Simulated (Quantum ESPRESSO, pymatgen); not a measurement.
# Which functional gets the lattice constants of Pt right?

Pt, cubic, space group Fm3̄m (No. 225); a = 3.922 Å, as measured (doi:10.1021/ic302809v). The cell and the atoms were relaxed at zero pressure with three functionals in Quantum ESPRESSO.

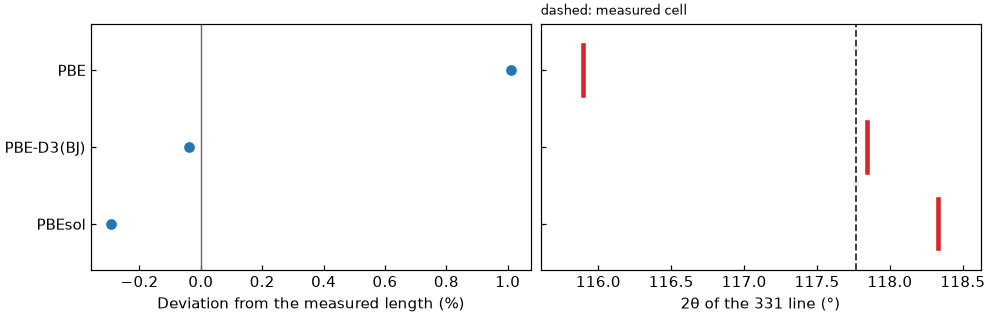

PBE-D3(BJ) comes closest to the measured volume (−0.1 %); PBEsol gives the smallest cell (−0.9 %) and PBE the largest (+3.1 %). The dispersion correction in PBE-D3(BJ) makes the cell's volume 3.1 % smaller than with PBE alone. In a powder pattern that matters: with Cu Kα₁ radiation (1.5406 Å) the (331) line stands at 117.77° for the measured cell and between 115.90° and 118.33° for the computed ones, a smaller cell giving the larger angle. The computed cells leave out thermal expansion and zero-point motion, which usually make a real cell slightly larger; the temperature of the measurement isn't recorded.

```
functional  a (Å)  volume (%)
  measured  3.922            
    PBEsol  3.910        −0.9
PBE-D3(BJ)  3.920        −0.1
       PBE  3.961        +3.1
```

What the underlying runs cost (Pt), on shared hosts:

| program | run | level | atoms | k-mesh | cutoff | hardware | wall time |
| --- | --- | --- | --- | --- | --- | --- | --- |
| pymatgen | X-ray powder pattern | – | – | – | – | 4 threads of Arm Neoverse V1 | 1.8 s |
| Quantum ESPRESSO's pw.x | cell relaxation | PBE | 1 | 14×14×14 | 544.2 eV | 4 MPI ranks of Arm Neoverse V1 | 12 s |
| Quantum ESPRESSO's pw.x | cell relaxation | PBE-D3(BJ) | 1 | 14×14×14 | 544.2 eV | 4 MPI ranks of Arm Neoverse V1 | 8.9 s |
| Quantum ESPRESSO's pw.x | cell relaxation | PBEsol | 1 | 14×14×14 | 544.2 eV | 4 MPI ranks of Arm Neoverse V1 | 11 s |

[This study's Quantum ESPRESSO runs used version 7.5.]
